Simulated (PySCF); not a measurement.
**C₄H₁₂O₃Si: geometry, NMR shifts and electronic excitations**

What NMR shifts and electronic excitations should C₄H₁₂O₃Si (`CO[Si](C)(OC)OC`) show?

Computed with PySCF 2.14.0, with density-fitted response routines of our own, on a single molecule in the gas phase. Atoms are numbered from 0 throughout.

**Experimental background.**

T. M. Alam, M. Henry, Phys. Chem. Chem. Phys. (a906445a), supplement reports: ²⁹Si shift of Si2 in neat against TMS (internal) (neat liquid) -40.11 ppm.

How close the calculation comes is told below.

## Step 1: The molecule as given

20 atoms, charge 0, multiplicity 1; geometry from: GFN2-xTB.

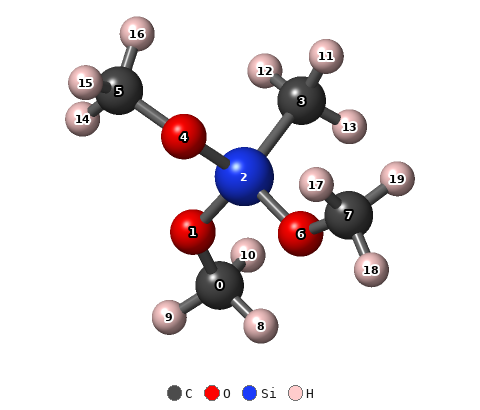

The starting geometry (carbon dark grey, oxygen red, silicon blue, hydrogen pink), atoms numbered; sticks join atoms by distance.

## Step 2: Optimising the geometry at PBE0-D3(BJ)/def2-SVP

Job settings and geometry (Å):

```
{"job": {"xc": "PBE0", "basis": "def2-SVP", "d3": "d3bj", "grid": 1, "kind": "geom"}, "charge": 0, "multiplicity": 1}
C     -2.306054     1.392229    -0.390739
O     -1.392612     0.399410    -0.766318
Si     0.017164     0.018450    -0.053837
C     -0.244771    -0.690898     1.700504
O      0.758367    -1.047024    -1.031444
C      0.266197    -2.283380    -1.469745
O      0.915860     1.371036    -0.045824
C      2.261018     1.524414     0.311181
H     -1.808612     2.358630    -0.298973
H     -3.072170     1.447635    -1.165033
H     -2.773350     1.140837     0.564227
H      0.665905    -1.134053     2.094528
H     -1.007851    -1.464959     1.705791
H     -0.559740     0.077604     2.401243
H     -0.743091    -2.177079    -1.869252
H      0.932664    -2.646463    -2.252429
H      0.248071    -3.001789    -0.646410
H      2.889017     0.819783    -0.235390
H      2.553690     2.545016     0.061906
H      2.395150     1.361280     1.382977
```

Standard output:

```text
step   0  E = -673.99721868  max force = 0.024104
step   1  E = -674.00121411  max force = 0.002907
step   2  E = -674.00132772  max force = 0.000934
step   3  E = -674.00136128  max force = 0.000601
step   4  E = -674.00139739  max force = 0.000971
step   5  E = -674.00143428  max force = 0.001311
step   6  E = -674.00146035  max force = 0.001142
step   7  E = -674.00147597  max force = 0.001116
step   8  E = -674.00148459  max force = 0.000879
step   9  E = -674.00148982  max force = 0.000396
optimisation converged
```

Wall time 2.5 min (1 thread, shared host).

The steps of the relaxation:

```
step  energy from step 0 (eV)  largest force component (eV/Å)
   0                   0.0000                          1.2395
   1                  -0.1087                          0.1495
   2                  -0.1118                          0.0480
   3                  -0.1127                          0.0309
   4                  -0.1137                          0.0499
   5                  -0.1147                          0.0674
   6                  -0.1154                          0.0587
   7                  -0.1158                          0.0574
   8                  -0.1161                          0.0452
   9                  -0.1162                          0.0204
```

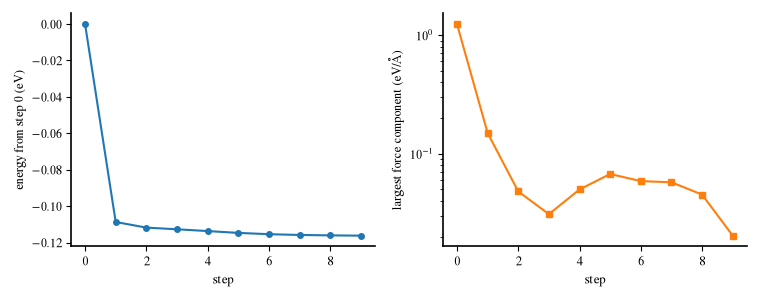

Energy and largest force along the relaxation.

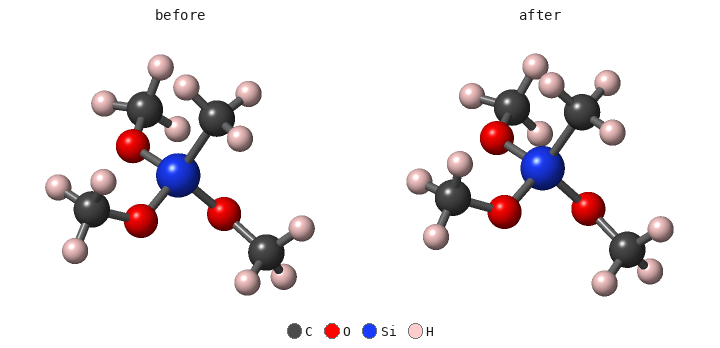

The geometry before (left) and after (right).

Distances of close pairs at the start and the end, largest changes first:

```
  bond  before (Å)  after (Å)  change (Å)
Si2–C3       1.910      1.859      -0.051
Si2–O6       1.624      1.651      +0.027
Si2–O4       1.625      1.651      +0.026
O1–Si2       1.625      1.650      +0.025
C3–H13       1.087      1.101      +0.015
C3–H11       1.087      1.101      +0.014
C3–H12       1.087      1.101      +0.014
C7–H19       1.092      1.106      +0.014
```

The end geometry stands in the next job.

```
                         at the end point                value
  point group (found at 0.08 Å tolerance)                   C3
rotational constants (GHz, main isotopes)  1.595, 1.581, 1.101
                        dipole moment (D)                 1.40
```

## Step 3: Nuclear shieldings: PBE0/pcSseg-1

Job settings and geometry (Å):

```
{"job": {"kind": "nmr", "xc": "PBE0", "basis": "pcSseg-1"}, "charge": 0, "multiplicity": 1}
C     -2.305855     1.411581    -0.186135
O     -1.506290     0.327162    -0.560036
Si    -0.041278    -0.068589     0.088453
C     -0.228393    -0.784153     1.794394
O      0.686066    -1.141038    -0.934146
C      0.123265    -2.324952    -1.419861
O      0.878148     1.302315     0.106480
C      2.258187     1.363723     0.323156
H     -1.758055     2.366924    -0.260898
H     -3.177604     1.460253    -0.856830
H     -2.683718     1.313711     0.849055
H      0.749595    -1.047743     2.226258
H     -0.844475    -1.696837     1.775032
H     -0.714500    -0.066588     2.473730
H     -0.821627    -2.136398    -1.958693
H      0.830589    -2.795656    -2.120059
H     -0.082786    -3.051850    -0.611642
H      2.811757     0.727006    -0.388576
H      2.594554     2.403454     0.189233
H      2.533500     1.051348     1.348138
```

Method: GIAO PBE0/pcSseg-1 NMR shielding, non-relativistic, gas phase.

Standard output:

```text
coarse grid: 16672 points
cycle   1  E = -674.0439472161  dE =  8.489e-01  |g| = 1.040e+00  |ddm| = 3.808e+00
cycle   2  E = -673.8307243135  dE =  2.132e-01  |g| = 1.510e+00  |ddm| = 1.906e+00
cycle   3  E = -674.2363638540  dE = -4.056e-01  |g| = 1.090e-01  |ddm| = 1.250e+00
cycle   4  E = -674.2384536480  dE = -2.090e-03  |g| = 4.492e-02  |ddm| = 1.030e-01
cycle   5  E = -674.2389458137  dE = -4.922e-04  |g| = 5.229e-03  |ddm| = 3.456e-02
cycle   6  E = -674.2389512428  dE = -5.429e-06  |g| = 9.577e-04  |ddm| = 4.018e-03
final grid: 154848 points
cycle   7  E = -674.3163282097  dE = -2.366e-05  |g| = 1.418e-02  |ddm| = 2.109e-02
cycle   8  E = -674.3162918867  dE =  3.632e-05  |g| = 2.019e-02  |ddm| = 1.935e-02
cycle   9  E = -674.3163649785  dE = -7.309e-05  |g| = 1.328e-03  |ddm| = 1.224e-02
cycle  10  E = -674.3163653665  dE = -3.880e-07  |g| = 1.176e-04  |ddm| = 1.126e-03
cycle  11  E = -674.3163653694  dE = -2.834e-09  |g| = 4.364e-05  |ddm| = 1.523e-04
cycle  12  E = -674.3163653698  dE = -3.970e-10  |g| = 9.085e-06  |ddm| = 5.575e-05
converged SCF energy = -674.3163653698

GIAO shielding tensors (ppm)
atom      isotropic    diamagn.    paramagn.     s11        s22        s33       span
  0 C      133.229     241.806    -108.577    107.239    108.804    183.644     76.404
  1 O      304.186     402.134     -97.949    233.220    322.185    357.152    123.933
  2 Si     391.263     885.303    -494.040    380.561    381.122    412.106     31.546
  3 C      195.370     259.995     -64.625    194.933    195.299    195.879      0.946
  4 O      303.509     402.291     -98.783    230.450    322.373    357.703    127.253
  5 C      133.279     241.660    -108.382    107.285    108.903    183.648     76.363
  6 O      304.414     402.218     -97.804    233.005    323.077    357.161    124.156
  7 C      133.236     241.906    -108.670    107.153    108.865    183.691     76.538
  8 H       27.561      29.462      -1.902     22.692     25.967     34.024     11.332
  9 H       27.698      27.728      -0.030     23.250     25.134     34.709     11.458
 10 H       27.897      29.378      -1.481     23.238     26.005     34.447     11.209
 11 H       31.362      32.647      -1.285     26.875     28.948     38.263     11.388
 12 H       31.338      32.530      -1.192     26.843     28.975     38.195     11.352
 13 H       31.357      32.622      -1.265     26.865     28.963     38.243     11.378
 14 H       27.576      29.287      -1.710     22.744     25.893     34.092     11.348
 15 H       27.694      27.713      -0.019     23.258     25.128     34.696     11.438
 16 H       27.903      29.359      -1.457     23.221     26.096     34.391     11.170
 17 H       27.571      29.473      -1.902     22.718     25.951     34.044     11.326
 18 H       27.696      27.827      -0.131     23.256     25.132     34.699     11.443
 19 H       27.896      29.470      -1.573     23.232     26.028     34.428     11.196
```

Wall time 35 s (1 thread, shared host).

Shifts follow as δ = σ(reference) − σ, with reference shieldings (ppm) from runs at the same level and on the same kind of geometry: ¹H TMS 31.27, ¹³C TMS 184.4, ²⁹Si TMS 352.0, ¹⁷O H2O 334.6. The references are single molecules in the gas phase, so shifts against H2O, NH3, PH3, H3PO4 or CFCl3 are not on the usual liquid scales and can be off by tens of ppm. Atoms listed in one row are averaged.

```
                           atoms                               environment  σ (ppm)  δ (ppm)  δ scaled to CDCl3  measured
                      C0, C5, C7                 methyl carbon bonded to O    133.2     51.2               49.2         –
                              C3                methyl carbon bonded to Si    195.4    -11.0              -11.1         –
H8, H9, H10, H14, H15 and 4 more   hydrogen on a methyl carbon bonded to O    27.72     3.55               3.58         –
                   H11, H12, H13  hydrogen on a methyl carbon bonded to Si    31.35    -0.09               0.14         –
                      O1, O4, O6                    oxygen bonded to C, Si    304.0     30.5                  –         –
                             Si2                  silicon bonded to C, 3 O    391.3    -39.3                  –     -40.1
```

The scaled column applies a straight-line fit of computed shieldings to shifts measured in CDCl3 (root-mean-square error 0.21 ppm for H, 2.0 ppm for C).

Measured data from: liquid, neat; T. M. Alam, M. Henry, Phys. Chem. Chem. Phys. (a906445a), supplement, against TMS (internal).

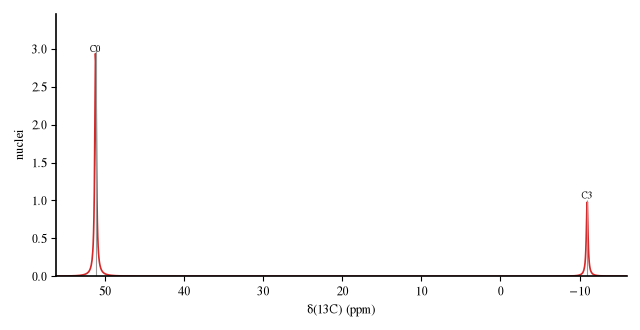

¹³C lines at the computed shifts, without couplings. Lines are broadened to a width of 0.25 ppm (Lorentzian).

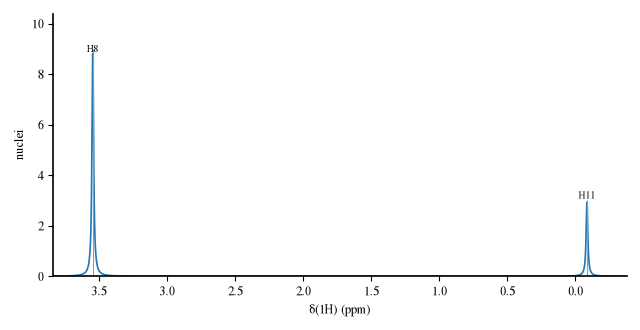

¹H lines at the computed shifts, without couplings. Lines are broadened to a width of 0.01 ppm (Lorentzian).

The run also stored atomic charges by several schemes (e):

```
     atoms  Mulliken    IAO  Hirshfeld  ESP fit
C0, C5, C7     -0.02  -0.19      -0.03    -0.17
O1, O4, O6     -0.65  -0.64      -0.23    -0.44
       Si2      1.31   1.60       0.52     1.15
        C3     -0.69  -0.78      -0.22    -0.70
```

Hirshfeld charges:

C0 -0.03; O1 -0.23; Si2 0.52; C3 -0.22; O4 -0.23; C5 -0.03; O6 -0.23; C7 -0.03; H8 0.04; H9 0.05; H10 0.04; H11 0.04; H12 0.04; H13 0.04; H14 0.04; H15 0.05; H16 0.04; H17 0.04; H18 0.05; H19 0.04

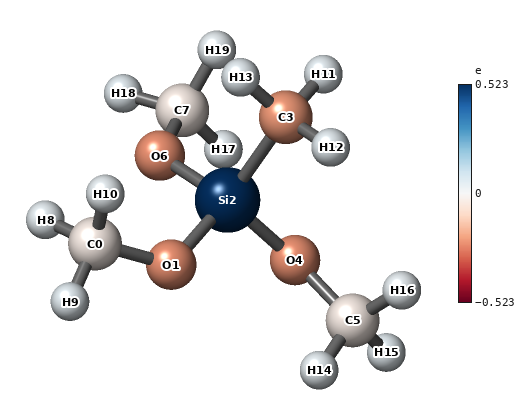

Hirshfeld charges, as colours on the atoms.

Mayer bond orders: C0–O1 0.91, O1–Si2 0.97, Si2–C3 0.94, Si2–O4 0.97, O4–C5 0.91, Si2–O6 0.97, O6–C7 0.91.

## Step 4: TDDFT and polarisability: CAM-B3LYP/def2-SVPD

Settings changed since step 3:

```diff
@@ -1,2 +1,2 @@
-{"job": {"kind": "nmr", "xc": "PBE0", "basis": "pcSseg-1"}, "charge": 0, "multiplicity": 1}
+{"job": {"kind": "uv", "xc": "CAM-B3LYP", "basis": "def2-SVPD", "ip": true}, "charge": 0, "multiplicity": 1}
 C     -2.305855     1.411581    -0.186135
```

Method: TDDFT CAM-B3LYP/def2-SVPD, vertical, gas phase, core orbitals frozen in the response.

Standard output:

```text
coarse grid: 16672 points
cycle   1  E = -674.1010695629  dE =  9.165e-01  |g| = 1.022e+00  |ddm| = 6.935e+00
cycle   2  E = -673.9874002075  dE =  1.137e-01  |g| = 1.315e+00  |ddm| = 3.365e+00
cycle   3  E = -674.2969066191  dE = -3.095e-01  |g| = 7.110e-02  |ddm| = 1.550e+00
cycle   4  E = -674.2978248313  dE = -9.182e-04  |g| = 3.276e-02  |ddm| = 1.528e-01
cycle   5  E = -674.2980935901  dE = -2.688e-04  |g| = 5.066e-03  |ddm| = 5.573e-02
cycle   6  E = -674.2981001198  dE = -6.530e-06  |g| = 7.717e-04  |ddm| = 1.405e-02
final grid: 154848 points
cycle   7  E = -674.4200400270  dE = -3.784e-05  |g| = 3.785e-03  |ddm| = 7.815e-02
cycle   8  E = -674.4200405621  dE = -5.352e-07  |g| = 3.707e-03  |ddm| = 1.388e-02
cycle   9  E = -674.4200434125  dE = -2.850e-06  |g| = 4.941e-04  |ddm| = 4.912e-03
cycle  10  E = -674.4200434564  dE = -4.391e-08  |g| = 1.793e-04  |ddm| = 7.833e-04
cycle  11  E = -674.4200434629  dE = -6.576e-09  |g| = 2.717e-05  |ddm| = 3.062e-04
cycle  12  E = -674.4200434631  dE = -2.012e-10  |g| = 5.849e-06  |ddm| = 1.181e-04
converged SCF energy = -674.4200434631

Static polarisability (au): isotropic 83.967, principal 79.042 86.319 86.540

Singlet excitations
state   eV       nm        f      main configurations
  1   7.6584    161.9   0.00520   H->L 0.84
  2   7.7854    159.3   0.00239   H-1->L 0.71
  3   7.7977    159.0   0.00216   H-2->L 0.71
  4   8.3652    148.2   0.03982   H-5->L 0.31, H-1->L+1 0.13, H-1->L+2 0.13
  5   8.4161    147.3   0.00198   H-4->L 0.35, H->L+1 0.25
  6   8.4201    147.2   0.00162   H-3->L 0.40, H->L+2 0.23
  7   8.5865    144.4   0.00331   H-4->L 0.16, H-1->L+4 0.16, H-2->L+1 0.11
  8   8.5875    144.4   0.00232   H-2->L+4 0.15, H-3->L 0.13, H->L+2 0.11
  9   8.6490    143.4   0.08482   H-2->L+2 0.21, H-1->L+1 0.19, H-5->L 0.16
 10   8.7699    141.4   0.00173   H->L+3 0.55

Triplet excitations (Tamm-Dancoff, eV): 7.4712 7.6141 7.6259 8.1691
Vertical ionisation energy (delta-SCF) = 10.0996 eV
```

Run time: 9.8 min. Hardware: 1 thread, shared host.

The orbitals next to the gap, with their largest atomic shares:

```
orbital      eV                        atoms
 HOMO−3  -10.32    O6 27 %, O1 24 %, C7 11 %
 HOMO−2   -9.60    O6 36 %, O4 25 %, C7 10 %
 HOMO−1   -9.58    O1 38 %, O4 19 %, C0 10 %
   HOMO   -9.41    C3 18 %, O1 17 %, O6 16 %
   LUMO    1.09    Si2 17 %, C3 12 %, C5 8 %
 LUMO+1    1.76  C5 21 %, H15 10 %, H16 10 %
 LUMO+2    1.76   C7 19 %, C0 13 %, H19 10 %
```

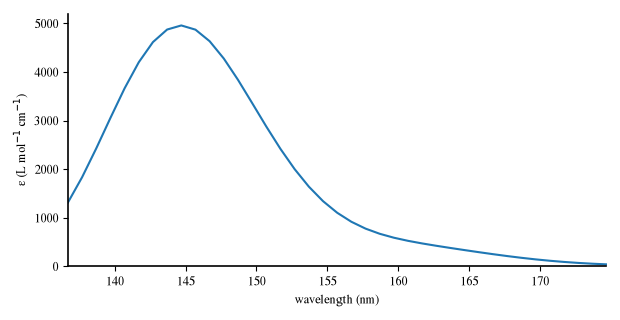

Absorption spectrum: each of the 10 states is a Gaussian band of 0.4 eV half-width at 1/e. Beyond the last state computed it falls off for lack of states.

Further results of this job:

```
           property  computed
  dipole moment (D)      1.41
polarisability (Å³)     12.44
 HOMO–LUMO gap (eV)     10.51
      −ε(HOMO) (eV)      9.41
```

## Step 5: Shielding tensors: HF/pcSseg-1

Settings changed since step 4:

```diff
@@ -1,2 +1,2 @@
-{"job": {"kind": "uv", "xc": "CAM-B3LYP", "basis": "def2-SVPD", "ip": true}, "charge": 0, "multiplicity": 1}
+{"job": {"kind": "nmr", "xc": "HF", "basis": "pcSseg-1", "pop": false}, "charge": 0, "multiplicity": 1}
 C     -2.305855     1.411581    -0.186135
```

Level: GIAO HF/pcSseg-1 NMR shielding, non-relativistic, gas phase.

Standard output:

```text
final grid: 154848 points
cycle   1  E = -671.8671262015  dE =  1.208e+00  |g| = 8.564e-01  |ddm| = 3.673e+00
cycle   2  E = -671.9902427777  dE = -1.231e-01  |g| = 4.860e-01  |ddm| = 7.629e-01
cycle   3  E = -672.0304165962  dE = -4.017e-02  |g| = 7.547e-02  |ddm| = 2.981e-01
cycle   4  E = -672.0319937032  dE = -1.577e-03  |g| = 1.466e-02  |ddm| = 8.297e-02
cycle   5  E = -672.0320600098  dE = -6.631e-05  |g| = 3.300e-03  |ddm| = 1.722e-02
cycle   6  E = -672.0320640166  dE = -4.007e-06  |g| = 7.646e-04  |ddm| = 4.979e-03
cycle   7  E = -672.0320643108  dE = -2.942e-07  |g| = 2.106e-04  |ddm| = 1.476e-03
cycle   8  E = -672.0320643343  dE = -2.352e-08  |g| = 4.783e-05  |ddm| = 4.819e-04
cycle   9  E = -672.0320643358  dE = -1.481e-09  |g| = 1.224e-05  |ddm| = 1.176e-04
cycle  10  E = -672.0320643359  dE = -7.640e-11  |g| = 5.132e-06  |ddm| = 2.401e-05
converged SCF energy = -672.0320643359

GIAO shielding tensors (ppm)
atom      isotropic    diamagn.    paramagn.     s11        s22        s33       span
  0 C      144.329     238.327     -93.998    122.320    122.763    187.903     65.583
  1 O      331.688     403.811     -72.123    270.413    346.947    377.703    107.290
  2 Si     435.843     880.843    -445.000    421.404    421.854    464.271     42.867
  3 C      199.707     258.774     -59.067    198.670    199.902    200.548      1.879
  4 O      331.159     403.936     -72.776    268.125    347.142    378.212    110.087
  5 C      144.398     238.165     -93.767    122.383    122.897    187.912     65.529
  6 O      331.869     403.891     -72.022    270.141    347.778    377.688    107.547
  7 C      144.352     238.435     -94.083    122.279    122.830    187.947     65.668
  8 H       28.212      29.332      -1.120     23.093     26.907     34.635     11.543
  9 H       28.200      27.911       0.289     23.483     25.552     35.565     12.082
 10 H       28.575      29.371      -0.796     23.703     26.880     35.141     11.439
 11 H       31.747      32.843      -1.096     27.035     29.133     39.072     12.038
 12 H       31.725      32.733      -1.007     27.005     29.156     39.016     12.011
 13 H       31.739      32.822      -1.082     27.014     29.145     39.059     12.046
 14 H       28.229      29.180      -0.951     23.151     26.818     34.718     11.567
 15 H       28.196      27.882       0.314     23.488     25.546     35.554     12.066
 16 H       28.583      29.343      -0.760     23.680     26.985     35.084     11.404
 17 H       28.223      29.357      -1.134     23.118     26.892     34.659     11.541
 18 H       28.197      27.995       0.202     23.485     25.549     35.555     12.070
 19 H       28.574      29.460      -0.885     23.696     26.903     35.124     11.428
```

It took 17 s on 1 thread, shared host.

Key values: δ C0 46.5, C3 -8.9, O1 1.7, Si2 -42.4, H8 3.35, H11 -0.05 ppm (means over like atoms).

## Step 6: Run by run: NMR shifts

Shifts (ppm), means over like atoms, with basis size and wall time (the measured row can stand on another reference than the computed rows):

```
          run    C0     C3    H8    H11    O1    Si2  functions  time
PBE0/pcSseg-1  51.2  -11.0  3.55  -0.09  30.5  -39.3        203  35 s
  HF/pcSseg-1  46.5   -8.9  3.35  -0.05   1.7  -42.4        203  17 s
     measured     –      –     –      –     –  -40.1          –     –
```

Measured: liquid, neat; T. M. Alam, M. Henry, Phys. Chem. Chem. Phys. (a906445a), supplement.

## Step 7: Outcome

| quantity | value |
| --- | --- |
| point group | C3 |
| rotational constants (main isotopes) | 1.60, 1.58, 1.10 GHz |
| ¹³C shifts against TMS (PBE0/pcSseg-1, means over atoms taken as alike) | 51.2, -11.0 ppm |
| ¹H shifts against TMS (PBE0/pcSseg-1, means over atoms taken as alike) | 3.55, -0.09 ppm |
| ¹⁷O shifts against H2O (PBE0/pcSseg-1, means over atoms taken as alike) | 30.5 ppm |
| ²⁹Si shifts against TMS (PBE0/pcSseg-1) | -39.3 ppm |
| measured, and computed on the same scale | Si2 δ -40.1, -39.3 ppm |
| lowest singlet (CAM-B3LYP/def2-SVPD) | 7.66 eV (162 nm), f = 0.005 |
| brightest single state of those computed | state 9, 8.65 eV, f = 0.085 |
| lowest triplet | 7.47 eV |
| vertical ionisation energy (ΔSCF) | 10.10 eV |
| range of the shift of O1 | 1.7 to 30.5 ppm |

**Reading.** Relaxing lowered the energy by 0.116 eV in 9 steps; the close pair that moved most is Si2–C3, from 1.910 to 1.859 Å. The most deshielded hydrogen is H8, H9, H10, H14, H15 and 4 more (mean) (hydrogen on a methyl carbon bonded to O), at 3.55 ppm: its carbon carries O, which withdraws density. At PBE0/pcSseg-1: The largest span, 125 ppm, is at O1, O4, O6, where the paramagnetic term is -98 ppm. The one measured ²⁹Si shift is missed by +0.8 ppm (computed less measured, unscaled). Vibration, temperature and solvent are missing from the calculation, and it holds one conformer, so part of the miss against the measured shifts is not the functional's. The lowest singlet, at 7.66 eV, is HOMO→LUMO 0.84 and is weak; of the 10 states computed, the strongest absorption comes from state 9 at 8.65 eV. The lowest triplet lies 0.19 eV below the lowest singlet (triplets in Tamm-Dancoff, singlets in full TDDFT). The orbital energy would give 9.41 eV for ionisation, ΔSCF gives 10.10 eV. In ppm, O1 (with its like atoms) moves most: its shift spreads over 28.8 ppm, from 1.7 (HF/pcSseg-1) to 30.5 (PBE0/pcSseg-1).
